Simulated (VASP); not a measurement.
# Neighbours in NiTe, shell by shell

NiTe in the hexagonal space group P6₃/mmc, a = 3.977 Å and c = 5.276 Å. Cell and atoms were relaxed with r²SCAN with rVV10 dispersion in VASP.

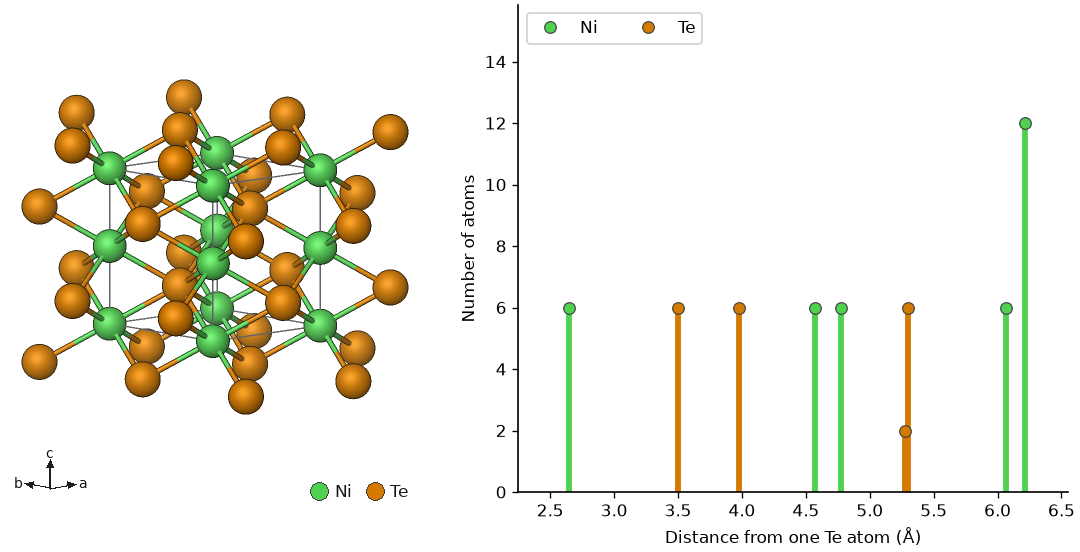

Counting outward from one Te, the atoms come in shells: 6 Ni at 2.65 Å, 6 Te at 3.50 Å, 6 Te at 3.98 Å and 6 Ni at 4.58 Å. These are the distances at which a pair distribution function of the crystal peaks. The nearest other Te atoms lie 3.50 Å away, 1.32 times as far as the first shell.

| distance (Å) | element | atoms |
| --- | --- | --- |
| 2.648 | Ni | 6 |
| 3.498 | Te | 6 |
| 3.977 | Te | 6 |
| 4.575 | Ni | 6 |
| 4.778 | Ni | 6 |
| 5.276 | Te | 2 |
| 5.296 | Te | 6 |
| 6.062 | Ni | 6 |
| 6.217 | Ni | 12 |

Run time: 2.6 min on 8 MPI ranks of Intel Xeon 6975P-C (Granite Rapids), shared host (VASP, cell relaxation, r2SCAN+rVV10, spin-polarised, NiTe, 4 atoms, k-mesh 12×12×6, cutoff 450 eV).
